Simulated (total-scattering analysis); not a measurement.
# Heat capacity and thermal expansion of fcc Au

500 atoms of fcc Au were heated step by step at zero pressure. The method: classical molecular dynamics, EAM universal-3 functions (Foiles, Baskes and Daw, Phys. Rev. B 33, 7983 (1986)). Each point is an average over 5.2 ps; the energy holds the mean potential energy and 3/2 kT of motion.

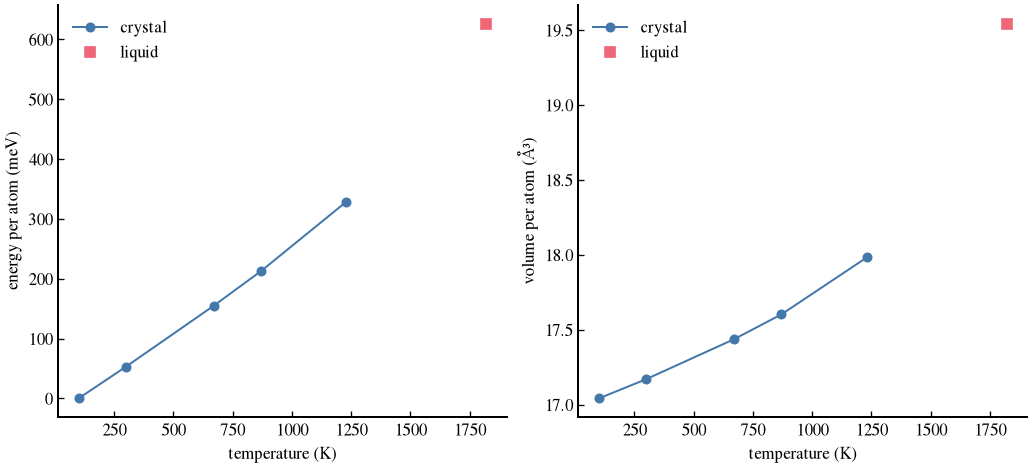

In the crystal the energy rises in a line that grows steeper with temperature. Up to 670 K its slope is 3.16 k per atom (k is Boltzmann's constant). Classical mechanics gives 3 k for atoms on harmonic springs, half in motion and half in the springs: the rule of Dulong and Petit. The small difference comes from forces that aren't quite harmonic. Quantum effects, which this run leaves out, would lower it at low temperature. The volume per atom grows with it. A straight line up to 670 K means a linear expansion coefficient of 13 × 10⁻⁶ per K (a third of the relative slope of the volume). That is this potential's value, not a measured one. The crystal still holds at 1230 K, and the run at 1820 K is liquid. A periodic crystal has no surface where melting could begin and overheats, so these runs only say that the potential's melting point lies below 1820 K. Against the crystal's line, carried on to 1820 K, the liquid lies about 107 meV per atom higher and takes 5 % more room.

```
T (K)    state  energy from the first point (meV/atom)  volume (Å³/atom)
  100  crystal                                     0.0            17.042
  300  crystal                                    53.1            17.170
  670  crystal                                   154.9            17.437
  870  crystal                                   212.9            17.603
 1230  crystal                                   329.0            17.982
 1820   liquid                                   626.3            19.543
```

Unless a measurement is named, the values are calculated.

Measured cost: 13 s on 1 thread of Arm Neoverse V2, shared host (LAMMPS, dynamics of 29001 steps in all, Au, 500 atoms).
